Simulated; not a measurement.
**Single-point calculation, with input and output: GdGa3Cu**

GdGa3Cu (5 atoms in the cell), computed with DFT PBEsol, scalar-relativistic, plane waves, PAW, spin-polarised.

The structure derives from an entry of the Crystallography Open Database. Figures and captions count atoms from 1; the log counts them from 0 in places.

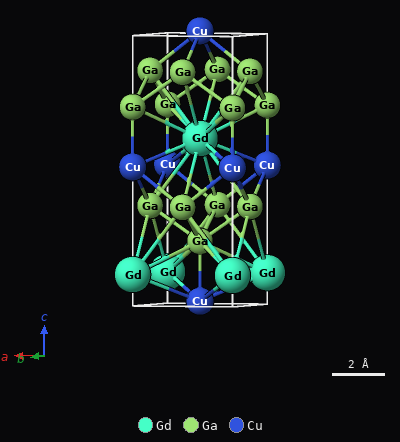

*The input geometry (ball-and-stick view of the cell 2 times as large as that of the calculation, set on its symmetry axes, seen at an oblique angle). An atom can appear more than once, as a periodic image.*

### Key numbers

```json
{"quantity": "outcome", "value": "converged"}
{"quantity": "space group (tolerance 0.01 Å)", "value": "I4mm (107)"}
{"quantity": "electrons treated", "value": "76"}
{"quantity": "free energy", "value": "−27048.7228 eV"}
{"quantity": "Fermi energy", "value": "12.908 eV"}
{"quantity": "gap on the k-point mesh", "value": "none (metallic)"}
{"quantity": "net moment of the cell", "value": "6.98 μB"}
{"quantity": "integrated absolute moment", "value": "7.18 μB"}
{"quantity": "pressure", "value": "−2.11 GPa"}
{"quantity": "largest force (length of the vector)", "value": "1.369 eV/Å"}
{"quantity": "hardware", "value": "8 threads of Arm Neoverse V2, 24 GiB of memory available, shared host"}
{"quantity": "wall time", "value": "8.4 s (CPU time 60 s)"}
{"quantity": "peak memory", "value": "0.61 GiB"}
```

### Remarks

The electronic state found may not be the lowest one.

### Input file
```yaml
crystal:
  lattice:
    - [-2.06634192, 2.06634192, 5.28384548]
    - [2.06634192, -2.06634192, 5.28384548]
    - [2.06634192, 2.06634192, -5.28384548]
  atoms:
    - { symbol: Gd, position: [0.11609, 0.11609, 0.0], spin: 7.0 }
    - { symbol: Ga, position: [0.86627, 0.36627, 0.5] }
    - { symbol: Ga, position: [0.36627, 0.86627, 0.5] }
    - { symbol: Ga, position: [0.7359, 0.7359, 0.0] }
    - { symbol: Cu, position: [0.5141, 0.5141, 0.0] }
basis:
  ecutwfc: 420
kpoints:
  mp_grid: { grid: [6, 6, 6] }
hamiltonian:
  xc: pbesol
scf:
  occupations: { method: gaussian, width: 0.1 }
  lower_state_search: "off"
output:
  forces: true
  stress: true
  eigenvalues: true
  populations: true
  hubbard: { sites: [{ species: Gd, l: f }] }
magnetization:
  spin_polarized: true
```

Launched with:
```bash
dft run input.yaml --threads 8 --pin off --max-ram 14336MiB --backend cpu --events-out ev --progress --plain --runs-dir out
```

### What the program printed
```
basis.fft_grid_basis auto: the FFT boxes are laid along the combinations [[1, 0, 1], [0, 1, 1], [0, 0, 1]] of the cell's own vectors, 4.133, 4.133 and 6.038 Å long. The dense box has 30×30×45 points. Along the cell's own vectors, as sized, it would have 45×45×45, 2.25 times as many. Of the 8 symmetry operations that the crystal satisfies within crystal.symmetry.tolerance (time reversal apart; of a slab, those that keep its plane) the dense box along the cell's own vectors carries 8, and the one as laid loses 6 of those. basis.fft_grid_basis: typed keeps the cell's own vectors: state it where this run's energies or levels are differenced outside the engine with another run's, or held beside a run that keeps those vectors.
Gd: projections on atomic orbitals take those of the free atom [Kr 4d10] 4f7 5s2 5p6 5d1 6s2, of charge +0.00 (hamiltonian.pseudopotentials.projection_atoms); the dataset's partial waves leave at most 2.5e-4 of an orbital's norm unspanned inside its sphere
Engine: dft, aarch64-unknown-linux-gnu
Pseudopotentials: kind: paw
Pseudopotential: Gd, paw, valence charge 18, recommended cutoff 420 eV (normal), Gd.paw
Pseudopotential: Ga, paw, valence charge 13, recommended cutoff 420 eV (normal), Ga.paw
Pseudopotential: Cu, paw, valence charge 19, recommended cutoff 420 eV (normal), Cu.paw
Functional definition: PBEsol
  exchange = pbesol_x
  correlation = pbesol_c
Crystal: 5 atoms, lattice volume = 90.243 Å³
Basis set: ecut = 420 eV, 1741 PW (Γ), FFT grids on a1+a3, a2+a3, a3, exchange–correlation on 60×60×90 points (8 copies of the dense FFT grid, shifted against one another)
Bands: 50, of which v1, the nominal top of the filled ones, is band 38 counted from 1 (37 counted from 0)
Symmetry: 8 space group operations
Space group: I4mm (ITA 107), of the structure as read, at distance tolerance 4.5e-5 Å
Magnetic group: BNS 107.227 (UNI 887), of the structure as read, at distance tolerance 4.5e-5 Å
k-points: 30 of 216 (time reversal used)
Non-local potential: Gd, projectors of the file, l = 0: 3, l = 1: 2, l = 2: 2, l = 3: 3
Non-local potential: Ga, projectors of the file, l = 0: 2, l = 1: 2, l = 2: 3, l = 3: 1
Non-local potential: Cu, projectors of the file, l = 0: 3, l = 1: 2, l = 2: 3, l = 3: 1
PAW form: soft (Blöchl's): semilocal exchange-correlation on the pseudo side does not see the compensation charge
PAW frozen core: Gd, regenerated for the run's functional, and the local potential with it (the file was generated under x = pbe(κ = 0.804, μ = 0.2195149727645171), c = pbe(β = 0.06672455060314922))
PAW frozen core: Ga, regenerated for the run's functional, and the local potential with it (the file was generated under x = pbe(κ = 0.804, μ = 0.2195149727645171), c = pbe(β = 0.06672455060314922))
PAW frozen core: Cu, regenerated for the run's functional, and the local potential with it (the file was generated under x = pbe(κ = 0.804, μ = 0.2195149727645171), c = pbe(β = 0.06672455060314922))
PAW one-centre angular grid: Gd, 590 points (default); XC on 64 Gauss nodes
PAW one-centre angular grid: Ga, 590 points (default); XC on 64 Gauss nodes
PAW one-centre angular grid: Cu, 590 points (default); XC on 64 Gauss nodes
Initial density: superposition of atomic densities (chi_scale 0.1, normalization cell, long waves kept (reshape's long-wave potential 0.00 eV rms))
Starting moments: Σ|m| = 7 μB on 1 of 5 sites
Initial wavefunctions: pseudopotential atomic-orbital guess
Functional: x = pbesol(κ = 0.804, μ = 0.12345679012345678), c = pbesol(β = 0.046)
SCF iter   1: F=—  HF=-27065.062126 eV  |F-HF|=—  |Δ(HF+E_count)|=         —  Δρ=6.41e-1 (↑4.48e-1 ↓6.41e-1)  dr2=1.06e3  dr2_m=2.48e1  M=0.938 μB ∫|m|=1.143 μB  β_m=0.02  ethr=3.10e-3  ⟨swp⟩=6.3  Hψ=9880  notcnv=0
Mixer restart at iter 1: flushing history
preconditioner: auto → Kerker (q_TF=auto, 2.651 Å⁻¹)  [metal: Δε(μ)=0.004 eV  Ē_g=12.209 eV  σ=0.100 eV  W_gap=0.03  n_scr=32 (ndim 8)  ℏωp=31.8 eV  f_vac=0.000  D(μ)=5.72/eV (n_scr^D=60)]
spin=Collinear: Kerker preconditioning applied to the charge; magnetization (m = ρ↑ − ρ↓) channel mixes plain (no charge-response kernel on spin).
SCF iter   2: F=—  HF=-27049.281171 eV  |F-HF|=—  |Δ(HF+E_count)|=    1.58e1  Δρ=1.84e-1 (↑1.73e-1 ↓1.84e-1)  dr2=3.66e1  dr2_m=1.68e1  M=7.091 μB ∫|m|=7.257 μB  β_m=1.00  ethr=3.10e-3  ⟨swp⟩=3.5  Hψ=6320  notcnv=0  defer=203
SCF iter   3: F=—  HF=-27053.030846 eV  |F-HF|=—  |Δ(HF+E_count)|=    3.75e0  Δρ=5.85e-1 (↑1.21e-1 ↓5.85e-1)  dr2=4.55e2  dr2_m=5.89e1  M=0.729 μB ∫|m|=0.907 μB  β_m=0.02  ethr=3.10e-3  ⟨swp⟩=3.4  Hψ=7721  notcnv=0  defer=132
Mixer restart at iter 3: flushing history
SCF iter   4: F=—  HF=-27045.557113 eV  |F-HF|=—  |Δ(HF+E_count)|=    7.47e0  Δρ=1.24e-1 (↑4.02e-2 ↓1.24e-1)  dr2=3.07e1  dr2_m=1.67e0  M=5.161 μB ∫|m|=5.278 μB  β_m=0.10  ethr=3.10e-3  ⟨swp⟩=2.7  Hψ=5188  notcnv=0  defer=293
Mixer restart at iter 4: flushing history
SCF iter   5: F=—  HF=-27045.637550 eV  |F-HF|=—  |Δ(HF+E_count)|=   8.04e-2  Δρ=6.71e-2 (↑2.93e-2 ↓6.71e-2)  dr2=1.82e0  dr2_m=1.67e0  M=7.061 μB ∫|m|=7.308 μB  β_m=0.26  ethr=3.10e-3  ⟨swp⟩=3.3  Hψ=5466  notcnv=0  defer=154
Mixer restart at iter 5: flushing history
SCF iter   6: F=—  HF=-27045.525731 eV  |F-HF|=—  |Δ(HF+E_count)|=   1.12e-1  Δρ=5.04e-2 (↑2.25e-2 ↓5.04e-2)  dr2=1.33e0  dr2_m=9.14e-1  M=7.022 μB ∫|m|=7.266 μB  β_m=0.48  ethr=2.40e-3  ⟨swp⟩=2.1  Hψ=3801  notcnv=0  defer=172
Mixer restart at iter 6: flushing history
SCF iter   7: F=—  HF=-27045.752460 eV  |F-HF|=—  |Δ(HF+E_count)|=   2.27e-1  Δρ=2.60e-2 (↑1.47e-2 ↓2.60e-2)  dr2=9.55e-1  dr2_m=1.90e-1  M=6.948 μB ∫|m|=7.164 μB  β_m=1.00  ethr=1.75e-3  ⟨swp⟩=2.5  Hψ=3958  notcnv=0  defer=173
SCF iter   8: F=—  HF=-27046.825998 eV  |F-HF|=—  |Δ(HF+E_count)|=    1.07e0  Δρ=1.16e-2 (↑9.51e-3 ↓1.16e-2)  dr2=4.72e-1  dr2_m=3.51e-3  M=6.938 μB ∫|m|=7.153 μB  β_m=0.30  ethr=1.26e-3  ⟨swp⟩=2.1  Hψ=4355  notcnv=0  defer=162
Mixer restart at iter 8: flushing history
spin-set hold released at iteration 8 (site moments contracting): the magnetisation degrees of freedom join the quasi-Newton model from the next iteration; the mixer history was flushed
SCF iter   9: F=—  HF=-27047.778712 eV  |F-HF|=—  |Δ(HF+E_count)|=   9.53e-1  Δρ=9.27e-3 (↑7.15e-3 ↓9.27e-3)  dr2=2.86e-1  dr2_m=3.82e-3  M=6.947 μB ∫|m|=7.164 μB  β_m=0.65  ethr=6.21e-4  ⟨swp⟩=2.1  Hψ=4879  notcnv=0  defer=149
SCF iter  10: F=—  HF=-27048.775557 eV  |F-HF|=—  |Δ(HF+E_count)|=   9.97e-1  Δρ=1.22e-2 (↑9.99e-3 ↓1.22e-2)  dr2=3.35e-1  dr2_m=4.32e-3  M=7.023 μB ∫|m|=7.232 μB  β_m=0.62  ethr=3.76e-4  ⟨swp⟩=2.5  Hψ=6007  notcnv=0  defer=148
SCF iter  11: F=—  HF=-27048.731487 eV  |F-HF|=—  |Δ(HF+E_count)|=   4.41e-2  Δρ=1.96e-3 (↑1.53e-3 ↓1.96e-3)  dr2=1.36e-2  dr2_m=1.39e-4  M=6.985 μB ∫|m|=7.196 μB  β_m=0.72  ethr=3.76e-4  ⟨swp⟩=2.5  Hψ=4518  notcnv=0  defer=238
SCF iter  12: F=—  HF=-27048.727300 eV  |F-HF|=—  |Δ(HF+E_count)|=   4.19e-3  Δρ=3.57e-3 (↑2.43e-3 ↓3.57e-3)  dr2=2.27e-2  dr2_m=1.13e-3  M=6.960 μB ∫|m|=7.169 μB  β_m=0.72  ethr=1.79e-5  ⟨swp⟩=2.0  Hψ=5740  notcnv=0  defer=237
SCF iter  13: F=—  HF=-27048.723068 eV  |F-HF|=—  |Δ(HF+E_count)|=   4.23e-3  Δρ=6.09e-4 (↑5.38e-4 ↓6.09e-4)  dr2=1.98e-3  dr2_m=4.63e-6  M=6.982 μB ∫|m|=7.192 μB  β_m=0.72  ethr=1.79e-5  ⟨swp⟩=2.1  Hψ=5011  notcnv=0  defer=237
SCF iter  14: F=—  HF=-27048.723036 eV  |F-HF|=—  |Δ(HF+E_count)|=   3.22e-5  Δρ=9.10e-4 (↑4.04e-4 ↓9.10e-4)  dr2=1.60e-3  dr2_m=1.07e-4  M=6.971 μB ∫|m|=7.180 μB  β_m=0.86  ethr=2.60e-6  ⟨swp⟩=2.0  Hψ=4958  notcnv=0  defer=237
SCF iter  15: F=—  HF=-27048.723189 eV  |F-HF|=—  |Δ(HF+E_count)|=   1.54e-4  Δρ=4.89e-4 (↑3.75e-4 ↓4.89e-4)  dr2=4.45e-4  dr2_m=9.15e-6  M=6.973 μB ∫|m|=7.180 μB  β_m=0.61  ethr=2.11e-6  ⟨swp⟩=2.0  Hψ=4385  notcnv=0  defer=237
SCF iter  16: F=—  HF=-27048.722855 eV  |F-HF|=—  |Δ(HF+E_count)|=   3.35e-4  Δρ=1.86e-4 (↑1.22e-4 ↓1.86e-4)  dr2=5.98e-5  dr2_m=7.68e-6  M=6.975 μB ∫|m|=7.183 μB  β_m=0.81  ethr=5.85e-7  ⟨swp⟩=2.0  Hψ=4523  notcnv=0  defer=237
SCF iter  17: F=—  HF=-27048.722829 eV  |F-HF|=—  |Δ(HF+E_count)|=   2.58e-5  Δρ=2.84e-5 (↑2.61e-5 ↓2.84e-5)  dr2=5.26e-6  dr2_m=7.54e-8  M=6.975 μB ∫|m|=7.182 μB  β_m=0.90  ethr=7.86e-8  ⟨swp⟩=2.0  Hψ=4664  notcnv=0  defer=237
SCF iter  18: F=—  HF=-27048.722827 eV  |F-HF|=—  |Δ(HF+E_count)|=   1.55e-6  Δρ=2.24e-5 (↑2.12e-5 ↓2.24e-5)  dr2=1.47e-6  dr2_m=1.92e-9  M=6.975 μB ∫|m|=7.183 μB  β_m=0.95  ethr=6.92e-9  ⟨swp⟩=2.0  Hψ=4814  notcnv=0  defer=237
SCF iter  19: F=-27048.722827 eV  HF=-27048.722827 eV  |F-HF|=5.23e-8  |Δ(HF+E_count)|=   2.72e-7  Δρ=5.68e-6 (↑2.80e-6 ↓5.68e-6)  dr2=4.63e-8  dr2_m=4.80e-9  M=6.975 μB ∫|m|=7.183 μB  ethr=1.32e-10  ⟨swp⟩=10.2  Hψ=15080  notcnv=0
SCF 1 converged in 19 iterations: F = -27048.722827 eV  dr2 = 4.63e-8
  greatest PAW one-centre occupation: 1.000 electrons in one spin orbital (limit 2), on the Cu atom at site 4 (counted from 0), in its partial waves of l = 0
```

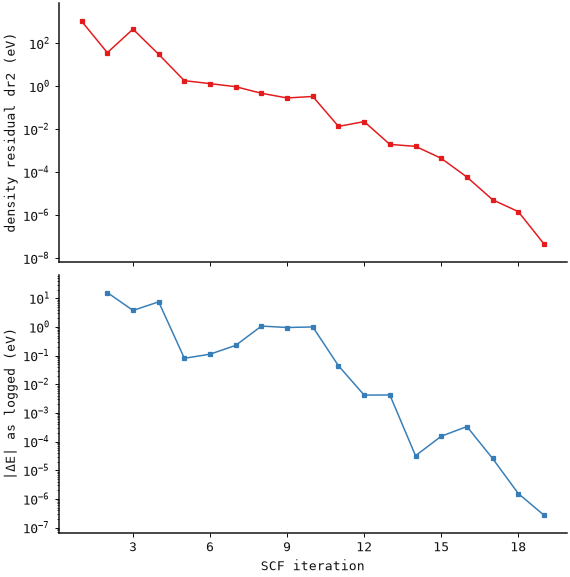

*Convergence of the self-consistent field: density residual dr2 and size of the energy change against the SCF iteration.*

The residual comes down, with one marked jump up, by a factor of about 10, at step 3.

```
SCF converged after 19 iterations
Magnetization: 6.9752 μB (41.4876 up, 34.5124 down)
Absolute magnetization: 7.1786 μB (∫|ρ↑−ρ↓|, with the PAW one-centre terms)
Spin contamination: 0.0787 ħ² per cell (⟨S²⟩ above its minimum at these occupations)
Per-site moments (μB) at R_I (Å): [(6.953407534789701, 1.2848026270170898), (-0.016598763673592504, 1.024450490785821), (-0.016598763673593062, 1.024450490785821), (-0.014530052242503385, 0.9668644651577998), (0.0002521393918920784, 0.9668644651577998)]
Free energy (F): -27048.722827 eV
Harris-Foulkes:  -27048.722827 eV  (|F-HF|=5.23e-8)
Internal energy: -27048.713689 eV  (E = F + TS)
E sigma→0 (E₀):  -27048.718258 eV
Entropy (-TS):   -0.009138 eV (-1.828 meV/atom)
Fermi energy:    12.907997 eV
--- Per-component energies (eV) ---
  E_band       = -445.102017
  E_kinetic    = 1051.273629
  E_local      = -12012.630453  (includes V_loc(G=0)·N_el)
  E_nonlocal   = 1956.776876
  E_hartree    = 5441.401821
  E_xc         = -528.781809
  E_vxc        = -545.355315  (∫ρ·V_xc dr)
  E_paw        = -13815.708535  (= ΣΔE_a)
  E_vpaw       = -1777.956671  (= ΣTr[D̂ρ^β])
  E_aug_tail   = -0.000089  (compensation charges beyond the density's cutoff)
  E_ewald      = -9144.501434
  E_core_change = 3.456306  (= ΣΔE_core)
  E_smearing   = -0.009138  (= −TS)
  E_closure    = 0.000000  (closes the sum)
  Σ components = -27048.722827   (vs F -27048.722827, Δ=0.00e0)
--- Forces (eV/Å), atoms counted from 1 ---
  atom   1  Gd    -0.00000000    -0.00000000    -0.09046706
  atom   2  Ga     0.00000000    -0.00000000     1.16185822
  atom   3  Ga     0.00000000     0.00000000     1.16185822
  atom   4  Ga    -0.00000000     0.00000000    -1.36936089
  atom   5  Cu    -0.00000000    -0.00000000    -0.86388148
  max |Σ_I F_I| component: 7.02e-6 eV/Å
--- Stress (GPa, compression-positive) ---
       -2.173775      -0.000000      -0.000000
       -0.000000      -2.173775      -0.000000
       -0.000000      -0.000000      -1.984487
  P = ⅓ Tr σ = -2.1107 GPa (-21.107 kbar)
--- Band table (eV; the first three rows and the last of 60) ---
  k-point 0 ↑: bands = ["-99.7656", "-57.3266", "-57.2603", "-57.2603", "-32.2013", "-9.7099", "-9.5626", "-9.5626", "-2.2259", "-2.2092", "-2.1814", "-2.1814", "-2.0980", "-2.0261", "-1.8651", "-1.8651", "-1.8258", "-1.8151", "-1.7941", "-1.7195", "-1.7010", "-1.7010", "-1.6748", "2.0351", "7.7259", "8.2893", "8.3472", "8.3472", "8.3569", "8.3644", "8.3644", "8.3775", "8.9962", "9.0917", "9.2701", "9.2701", "9.7745", "9.9861", "11.1901", "11.1901", "11.3739", "13.0787", "14.9131", "15.1392", "15.1392", "15.8728", "16.4497", "16.9759", "16.9759", "18.6268"]
  k-point 1 ↑: bands = ["-99.7656", "-57.3266", "-57.2603", "-57.2603", "-32.1996", "-9.7035", "-9.5913", "-9.5868", "-2.2523", "-2.1952", "-2.1701", "-2.1009", "-2.0956", "-2.0052", "-1.9152", "-1.8661", "-1.8386", "-1.8303", "-1.7858", "-1.7848", "-1.6962", "-1.6910", "-1.6486", "2.5368", "7.7276", "7.8772", "8.3194", "8.3447", "8.3500", "8.3657", "8.3707", "8.4389", "8.4710", "8.8259", "9.3986", "9.5401", "9.7686", "9.8474", "10.2245", "11.2260", "12.2092", "12.6580", "14.2879", "15.3034", "15.6891", "15.9632", "16.8023", "16.9934", "17.3248", "18.2433"]
  k-point 2 ↑: bands = ["-99.7656", "-57.3266", "-57.2604", "-57.2604", "-32.1963", "-9.6922", "-9.6402", "-9.6346", "-2.2540", "-2.2124", "-2.1545", "-2.0972", "-2.0384", "-1.9880", "-1.9506", "-1.9305", "-1.8317", "-1.8256", "-1.7953", "-1.7704", "-1.7019", "-1.6985", "-1.6069", "3.9437", "6.7330", "7.3396", "8.2641", "8.3386", "8.3472", "8.3559", "8.3800", "8.3973", "8.4349", "8.7348", "9.4054", "9.6740", "9.6941", "9.8215", "10.0438", "10.7005", "11.3576", "11.4869", "14.2596", "15.5897", "15.9044", "16.0600", "16.6363", "17.6200", "18.6599", "19.1358"]
  k-point 29 ↓: bands = ["-99.7567", "-57.3238", "-57.2493", "-57.2493", "-29.1543", "-7.5217", "-7.3234", "-7.3234", "-2.2305", "-2.2260", "-2.1882", "-2.1882", "-2.1066", "-2.0235", "-1.8720", "-1.8720", "-1.8336", "-1.8207", "-1.7989", "-1.7244", "-1.7091", "-1.7091", "-1.6777", "2.6472", "5.6892", "8.8668", "9.3732", "9.5108", "9.5108", "9.7613", "11.0126", "11.0126", "11.3984", "12.9395", "13.3652", "13.3744", "13.4485", "13.4485", "13.5124", "13.6267", "13.6267", "14.1100", "14.7918", "14.7918", "15.1510", "16.7684", "16.7708", "16.9600", "18.4643", "18.4643"]
--- Löwdin populations: 5 sites ---
  site symbol       q [e]    m [muB]
     0     Gd     17.5536     7.0963
     1     Ga     13.2995    -0.0359
     2     Ga     13.2995    -0.0359
     3     Ga     13.3892    -0.0410
     4     Cu     18.2992    -0.0019
  spilling = 0.002093 (of n_electrons = 76.000000)
--- Occupation matrices: 1 shell (Löwdin-built; ε = 2.00e-2, provisional) ---
  Gd0 f_4F: site group C4v (4mm)
  Gd0 f_4F up     Tr n = 6.9937  λ = 0.999 0.999 0.999 0.999 0.999 0.999 0.999  [7× z3 0.14 E(0.57)]
  Gd0 f_4F dn     Tr n = 0.1597  λ = 0.010 0.010 0.020 0.021 0.029 0.029 0.038  [7× z3 0.14 E(0.57)]
  Tr n, λ and their labels are of the run-group-symmetrised matrices; stabiliser: 8 of 16 elements of G0×{1,Θ} (closed), max defect 4.1e-15 at τ = 4.2e-3
```

### File populations.tsv
```
# site	symbol	l	j	q_up	q_dn
# orbitals = lowdin
# n_electrons = 76.000000
# spilling = 0.002093
# projection_atom_Gd: [Kr 4d10] 4f7 5s2 5p6 5d1 6s2
0	Gd	0_5S	-	0.976023	0.979096
0	Gd	0_6S	-	0.178695	0.167241
0	Gd	1_5P	-	2.988063	2.981021
0	Gd	2_5D	-	1.188435	0.941598
0	Gd	3_4F	-	6.993725	0.159668
1	Ga	0_4S	-	0.546869	0.562659
1	Ga	1_4P	-	1.093779	1.113965
1	Ga	2_3D	-	4.991151	4.991029
2	Ga	0_4S	-	0.546869	0.562659
2	Ga	1_4P	-	1.093779	1.113965
2	Ga	2_3D	-	4.991151	4.991029
3	Ga	0_4S	-	0.523694	0.535353
3	Ga	1_4P	-	1.163163	1.192857
3	Ga	2_3D	-	4.987266	4.986910
4	Cu	0_3S	-	0.993371	0.993311
4	Cu	0_4S	-	0.309571	0.317710
4	Cu	1_3P	-	2.997892	2.997858
4	Cu	2_3D	-	4.847811	4.841677
```

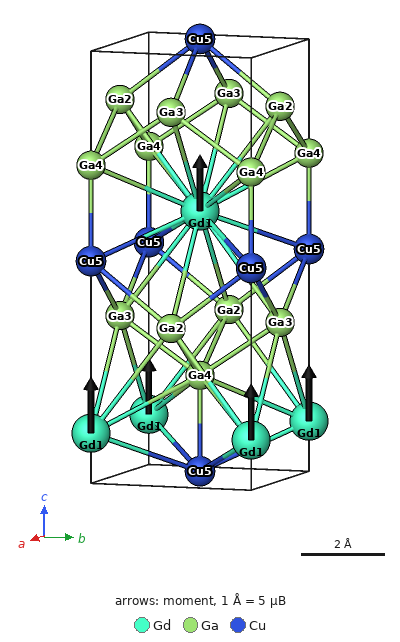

*Magnetic moments of the sites as black arrows (ball-and-stick view of the cell 2 times as large as that of the calculation, set on its symmetry axes, seen slightly off an axis; atoms are numbered from 1 in the order of the input); small moments hardly show. The run is collinear, so the axis drawn is arbitrary.*

Site moments: Gd1 (6.95 μB). They are counted near the atoms and needn't add up to the moment of the cell.

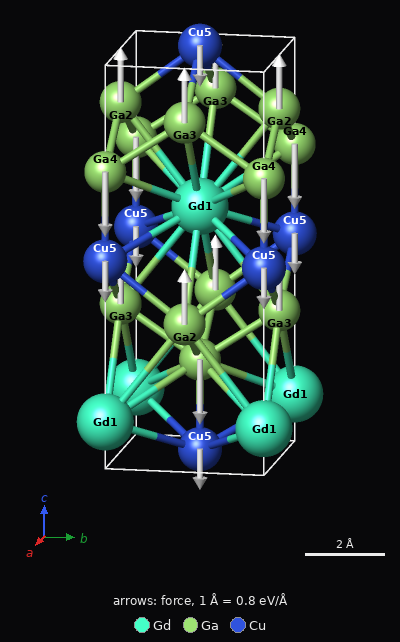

*Forces on the atoms as white arrows (ball-and-stick view of the cell 2 times as large as that of the calculation, set on its symmetry axes, seen slightly off an axis; atoms are numbered from 1 in the order of the input); the smallest are left out.*

The largest act on Ga4 (1.37 eV/Å); Ga2, Ga3 (1.16 eV/Å); Cu5 (0.86 eV/Å). The geometry is not a stationary point of this energy.
